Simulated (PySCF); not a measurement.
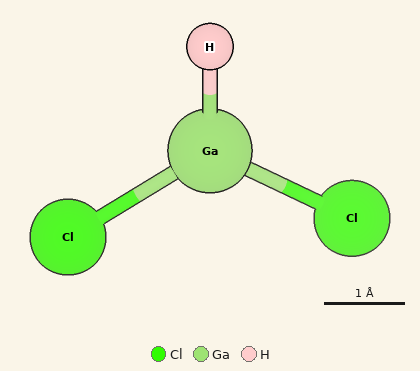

The structure (ball-and-stick view, seen at a tilt). Sticks mark near contacts.

## Energy and gradient calculation, with input and output: GaHCl2

System: GaHCl2.
Method: B3LYP/6-31G*, RKS (PySCF 2.14.0).

The geometry comes from this level: PBE0-D4/def2-TZVP.

### The input (job.py)
```python
from pyscf import gto, dft

mol = gto.Mole()
mol.atom = '''
Cl      -1.941100      -0.099200      -0.563400
Ga       0.104300       0.143900      -0.029400
Cl       1.031000      -1.579900       0.805800
H        0.861300       1.474900      -0.233300
'''
mol.basis = '6-31g*'
mol.charge = 0
mol.max_memory = 1860
mol.verbose = 4
mol.build()

mf = dft.RKS(mol, xc='b3lyp')
mf.conv_tol = 1e-10
mf.grids.level = 5
mf.kernel()
if not mf.converged:
    mf = mf.newton().run(mf.mo_coeff, mf.mo_occ)

e_final = mf.e_tot
print('Final energy', e_final)
grad = mf.nuc_grad_method().kernel()
mf.analyze()
```

Machine: 1 thread of Intel Xeon @ 2.50GHz (Skylake/Cascade Lake), 189 GiB of memory available, shared host.

Command:
```bash
OMP_NUM_THREADS=1 python job.py
```

### Log
```
PySCF version 2.14.0

[INPUT] num. atoms = 4
[INPUT] num. electrons = 66
[INPUT] charge = 0
[INPUT] spin (= nelec alpha-beta = 2S) = 0
[INPUT] symmetry False subgroup None
[INPUT] Mole.unit = angstrom
[INPUT] Symbol           X                Y                Z      unit          X                Y                Z       unit  Magmom
[INPUT]  1 Cl    -1.941100000000  -0.099200000000  -0.563400000000 AA   -3.668147380393  -0.187460831557  -1.064671698580 Bohr   0.0
[INPUT]  2 Ga     0.104300000000   0.143900000000  -0.029400000000 AA    0.197098434792   0.271931589325  -0.055557948062 Bohr   0.0
[INPUT]  3 Cl     1.031000000000  -1.579900000000   0.805800000000 AA    1.948307634427  -2.985578304200   1.522741311175 Bohr   0.0
[INPUT]  4 H      0.861300000000   1.474900000000  -0.233300000000 AA    1.627621111088   2.787157061121  -0.440873104861 Bohr   0.0

nuclear repulsion = 320.883756439268
number of shells = 30
number of NR pGTOs = 201
number of NR cGTOs = 70
basis = 6-31g*
ecp = {}

******** <class 'pyscf.dft.rks.RKS'> ********
method = RKS
initial guess = minao
damping factor = 0
level_shift factor = 0
DIIS = <class 'pyscf.scf.diis.CDIIS'>
diis_start_cycle = 1
diis_space = 8
diis_damp = 0
SCF conv_tol = 1e-10
SCF conv_tol_grad = None
SCF max_cycles = 50
direct_scf = True
direct_scf_tol = 1e-13
XC library pyscf.dft.libxc version 7.0.0
    S. Lehtola, C. Steigemann, M. J.T. Oliveira, and M. A.L. Marques.,  SoftwareX 7, 1–5 (2018)
XC functionals = b3lyp
    P. J. Stephens, F. J. Devlin, C. F. Chabalowski, and M. J. Frisch.,  J. Phys. Chem. 98, 11623 (1994)
radial grids:
    Treutler-Ahlrichs [JCP 102, 346 (1995); DOI:10.1063/1.469408] (M4) radial grids

becke partition: Becke, JCP 88, 2547 (1988); DOI:10.1063/1.454033
pruning grids: <function nwchem_prune>
grids dens level: 5
symmetrized grids: False
atomic radii adjust function: <function treutler_atomic_radii_adjust>
small_rho_cutoff = 0
Set gradient conv threshold to 1e-05
Initial guess from minao.
tot grids = 154912
init E= -2845.34747190179
  HOMO = -0.345509664711105  LUMO = -0.0662848798534381  gap/eV = 7.59809
cycle= 1 E= -2845.63351652561  delta_E= -0.286  |g|= 0.654  |ddm|= 2.22
  HOMO = -0.272144215381803  LUMO = -0.107402196698092  gap/eV = 4.48286
cycle= 2 E= -2845.52815228169  delta_E= 0.105  |g|= 1.01  |ddm|= 1.77
  HOMO = -0.32356467380286  LUMO = -0.0725443670410058  gap/eV = 6.83061
cycle= 3 E= -2845.71395134356  delta_E= -0.186  |g|= 0.0256  |ddm|=  1.1
  HOMO = -0.323268354163606  LUMO = -0.0754697560967816  gap/eV = 6.74294
cycle= 4 E= -2845.71405740854  delta_E= -0.000106  |g|= 0.0165  |ddm|= 0.0596
  HOMO = -0.324206628674434  LUMO = -0.0740179740412077  gap/eV = 6.80798
cycle= 5 E= -2845.71414402426  delta_E= -8.66e-05  |g|= 0.00217  |ddm|= 0.0264
  HOMO = -0.323874291985228  LUMO = -0.0739003223913537  gap/eV = 6.80214
cycle= 6 E= -2845.7141453036  delta_E= -1.28e-06  |g|= 0.000381  |ddm|= 0.00306
  HOMO = -0.323944444656636  LUMO = -0.07391532261365  gap/eV = 6.80364
cycle= 7 E= -2845.71414532984  delta_E= -2.62e-08  |g|= 0.000108  |ddm|= 0.00061
  HOMO = -0.323926877344906  LUMO = -0.0739119668521711  gap/eV = 6.80325
cycle= 8 E= -2845.71414533499  delta_E= -5.15e-09  |g|= 1.26e-05  |ddm|= 0.0002
  HOMO = -0.323926926065797  LUMO = -0.0739132793340236  gap/eV = 6.80322
cycle= 9 E= -2845.71414533504  delta_E= -4.73e-11  |g|= 2.7e-06  |ddm|= 2.07e-05
  HOMO = -0.323926427804822  LUMO = -0.0739134730549185  gap/eV = 6.80320
Extra cycle  E= -2845.71414533504  delta_E= -6.82e-12  |g|= 2.29e-06  |ddm|= 6.94e-06
converged SCF energy = -2845.71414533504
Final energy -2845.714145335043

******** <class 'pyscf.grad.rks.Gradients'> for <class 'pyscf.dft.rks.RKS'> ********
unit = Eh/Bohr
grid_response = False
--------------- RKS gradients ---------------
         x                y                z
0 Cl     0.0087185249     0.0006892752     0.0023899483
1 Ga    -0.0029530446    -0.0052020912     0.0008017113
2 Cl    -0.0042630606     0.0071576311    -0.0035893756
3 H    -0.0015031803    -0.0026425237     0.0004037669
----------------------------------------------
**** SCF Summaries ****
Total Energy =                       -2845.714145335043213
Nuclear Repulsion Energy =             320.883756439267927
One-electron Energy =                -4593.842002645300454
Two-electron Energy =                 1427.244100870989314
Two-electron Coulomb Energy =         1559.289343686714801
DFT Exchange-Correlation Energy =     -132.045242815725487
HOMO-LUMO gap [eV] =                     6.803199021700428
**** MO energy ****
MO #1   energy= -372.622221583496  occ= 2
MO #2   energy= -101.526994645124  occ= 2
MO #3   energy= -101.526988361465  occ= 2
MO #4   energy= -46.0149320653908  occ= 2
MO #5   energy= -40.7719882554387  occ= 2
MO #6   energy= -40.7686581702614  occ= 2
MO #7   energy= -40.7681031175898  occ= 2
MO #8   energy= -9.46043274661414  occ= 2
MO #9   energy= -9.46042170545905  occ= 2
MO #10  energy= -7.22063330532946  occ= 2
MO #11  energy= -7.22060146311933  occ= 2
MO #12  energy= -7.21562857796319  occ= 2
MO #13  energy= -7.21561621062011  occ= 2
MO #14  energy= -7.21446311005015  occ= 2
MO #15  energy= -7.21445419565256  occ= 2
MO #16  energy= -5.58684497653622  occ= 2
MO #17  energy= -3.87346417899421  occ= 2
MO #18  energy= -3.86696325228068  occ= 2
MO #19  energy= -3.86461320704997  occ= 2
MO #20  energy= -0.912025112031272 occ= 2
MO #21  energy= -0.910002448902855 occ= 2
MO #22  energy= -0.902988441906417 occ= 2
MO #23  energy= -0.900993354478109 occ= 2
MO #24  energy= -0.90047752988654  occ= 2
MO #25  energy= -0.821516836044784 occ= 2
MO #26  energy= -0.803896170297751 occ= 2
MO #27  energy= -0.488347373207472 occ= 2
MO #28  energy= -0.385330378329509 occ= 2
MO #29  energy= -0.384212167706651 occ= 2
MO #30  energy= -0.350606590448052 occ= 2
MO #31  energy= -0.332074998457557 occ= 2
MO #32  energy= -0.327017336194094 occ= 2
MO #33  energy= -0.323926427804822 occ= 2
MO #34  energy= -0.0739134730549185 occ= 0
MO #35  energy= -0.0476651312199974 occ= 0
MO #36  energy= 0.018235306023632  occ= 0
MO #37  energy= 0.0510328538539548 occ= 0
MO #38  energy= 0.0921407784298203 occ= 0
MO #39  energy= 0.112487437552198  occ= 0
MO #40  energy= 0.146605700775778  occ= 0
MO #41  energy= 0.155102737505371  occ= 0
MO #42  energy= 0.341829895344467  occ= 0
MO #43  energy= 0.345426888749244  occ= 0
MO #44  energy= 0.354654707674948  occ= 0
MO #45  energy= 0.362732964376141  occ= 0
MO #46  energy= 0.421510568067597  occ= 0
MO #47  energy= 0.462090671516159  occ= 0
MO #48  energy= 0.48925465398584   occ= 0
MO #49  energy= 0.504867052945187  occ= 0
MO #50  energy= 0.506833795244533  occ= 0
MO #51  energy= 0.555430432015679  occ= 0
MO #52  energy= 0.572425350017732  occ= 0
MO #53  energy= 0.600375390338866  occ= 0
MO #54  energy= 0.667957634659055  occ= 0
MO #55  energy= 0.862301752241707  occ= 0
MO #56  energy= 0.863626698510228  occ= 0
MO #57  energy= 0.864369740175651  occ= 0
MO #58  energy= 0.871295849198776  occ= 0
MO #59  energy= 0.897905042036536  occ= 0
MO #60  energy= 0.90647855789312   occ= 0
MO #61  energy= 0.93828844413142   occ= 0
MO #62  energy= 0.976345209622455  occ= 0
MO #63  energy= 1.10138771435363   occ= 0
MO #64  energy= 1.21995579900692   occ= 0
MO #65  energy= 1.25651490867824   occ= 0
MO #66  energy= 2.78139145663497   occ= 0
MO #67  energy= 2.81143447674385   occ= 0
MO #68  energy= 2.81187891366206   occ= 0
MO #69  energy= 2.90447989069711   occ= 0
MO #70  energy= 2.92645307835003   occ= 0
 ** Mulliken pop on meta-lowdin orthogonal AOs  **
 ** Mulliken pop  **
pop of  0 Cl 1s           2.00000
pop of  0 Cl 2s           1.99985
pop of  0 Cl 3s           1.84491
pop of  0 Cl 4s           0.00338
pop of  0 Cl 2px          1.99993
pop of  0 Cl 2py          1.99995
pop of  0 Cl 2pz          1.99995
pop of  0 Cl 3px          1.60212
pop of  0 Cl 3py          1.92195
pop of  0 Cl 3pz          1.85511
pop of  0 Cl 4px          0.00370
pop of  0 Cl 4py          0.00121
pop of  0 Cl 4pz          0.00063
pop of  0 Cl 3dxy         0.00129
pop of  0 Cl 3dyz         0.00012
pop of  0 Cl 3dz^2        0.00119
pop of  0 Cl 3dxz         0.00204
pop of  0 Cl 3dx2-y2      0.00403
pop of  1 Ga 1s           2.00000
pop of  1 Ga 2s           1.99993
pop of  1 Ga 3s           1.99733
pop of  1 Ga 4s           1.02855
pop of  1 Ga 5s           0.01322
pop of  1 Ga 2px          2.00000
pop of  1 Ga 2py          2.00000
pop of  1 Ga 2pz          2.00000
pop of  1 Ga 3px          1.99995
pop of  1 Ga 3py          1.99996
pop of  1 Ga 3pz          1.99992
pop of  1 Ga 4px          0.49697
pop of  1 Ga 4py          0.60524
pop of  1 Ga 4pz          0.28956
pop of  1 Ga 5px          0.01802
pop of  1 Ga 5py          0.01761
pop of  1 Ga 5pz          0.00476
pop of  1 Ga 3dxy         1.99794
pop of  1 Ga 3dyz         1.99865
pop of  1 Ga 3dz^2        1.99820
pop of  1 Ga 3dxz         1.99877
pop of  1 Ga 3dx2-y2      1.99810
pop of  1 Ga 4dxy         0.00532
pop of  1 Ga 4dyz         0.00234
pop of  1 Ga 4dz^2        0.00239
pop of  1 Ga 4dxz         0.00324
pop of  1 Ga 4dx2-y2      0.00475
pop of  1 Ga 5dxy         0.00195
pop of  1 Ga 5dyz         0.00127
pop of  1 Ga 5dz^2        0.00140
pop of  1 Ga 5dxz         0.00177
pop of  1 Ga 5dx2-y2      0.00168
pop of  2 Cl 1s           2.00000
pop of  2 Cl 2s           1.99985
pop of  2 Cl 3s           1.84491
pop of  2 Cl 4s           0.00338
pop of  2 Cl 2px          1.99995
pop of  2 Cl 2py          1.99994
pop of  2 Cl 2pz          1.99995
pop of  2 Cl 3px          1.85465
pop of  2 Cl 3py          1.70074
pop of  2 Cl 3pz          1.82379
pop of  2 Cl 4px          0.00178
pop of  2 Cl 4py          0.00288
pop of  2 Cl 4pz          0.00087
pop of  2 Cl 3dxy         0.00279
pop of  2 Cl 3dyz         0.00239
pop of  2 Cl 3dz^2        0.00093
pop of  2 Cl 3dxz         0.00079
pop of  2 Cl 3dx2-y2      0.00178
pop of  3 H 1s            1.02426
pop of  3 H 2s            0.00421
 ** Mulliken atomic charges  **
charge of    0Cl =     -0.24138
charge of    1Ga =      0.51121
charge of    2Cl =     -0.24137
charge of    3H =     -0.02847
Dipole moment(X, Y, Z, Debye):  0.89019,  1.56491, -0.23955
```

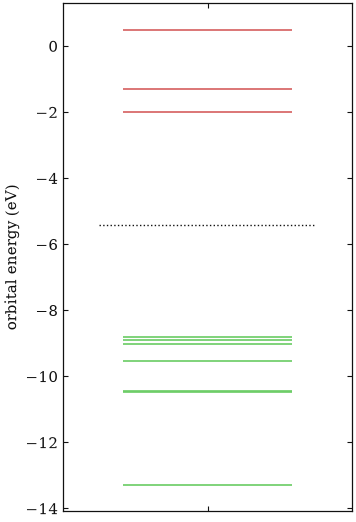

Orbital energies near the frontier; the dotted line parts filled from empty levels, and levels within 0.02 eV of each other stand side by side. Highest filled −8.81 eV, lowest empty −2.01 eV, 6.80 eV apart.

### Results in brief

```json
{"quantity": "outcome", "value": "converged"}
{"quantity": "total energy", "value": "−2845.714145 hartree"}
{"quantity": "basis functions", "value": "70"}
{"quantity": "largest force", "value": "0.466 eV/Å"}
{"quantity": "HOMO", "value": "−8.81 eV"}
{"quantity": "LUMO", "value": "−2.01 eV"}
{"quantity": "dipole moment", "value": "1.82 D"}
{"quantity": "wall time", "value": "85 s (CPU time 46 s; the host was busy)"}
{"quantity": "peak memory", "value": "0.68 GiB"}
```
